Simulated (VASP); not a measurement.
# SnSe: electron bands, by element

SnSe in the orthorhombic space group Pnma, with a = 11.664 Å, b = 4.126 Å and c = 4.701 Å. A TB-mBJ calculation with spin–orbit coupling by VASP (2 × 5 × 4 k-points). The size of the dots shows how much of each state lies on each element, as shares of the weight projected on atoms.

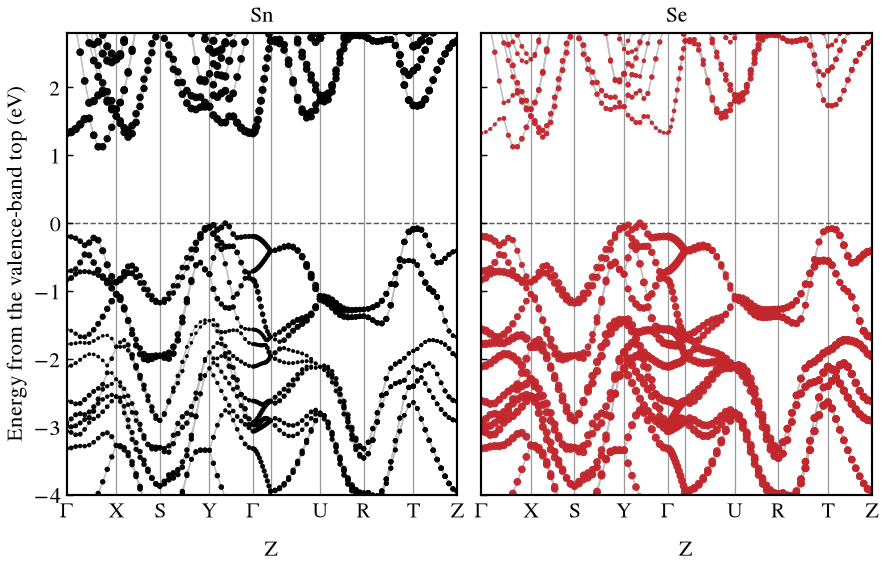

At the valence-band top, between Y and Γ (about 36 % of the way from Y), 63 % of the weight lies on Se and 37 % on Sn. At the conduction-band bottom, between X and Γ (about 36 % of the way from X), 67 % of the weight lies on Sn and 33 % on Se. On the lines shown, the highest filled state is between Y and Γ (about 36 % of the way from Y), the lowest empty one between X and Γ (about 36 % of the way from X). That makes an indirect gap of 1.13 eV. Vertical transitions start at 1.38 eV, between X and Γ (about 36 % of the way from X).

Cost of the run (VASP, SCF and bands, TB-mBJ, spin-orbit, SnSe, 8 atoms, k-mesh 2×5×4, cutoff 400 eV): 6.8 min of wall time on 8 MPI ranks of AMD EPYC 9R45 (Zen 5), shared host.
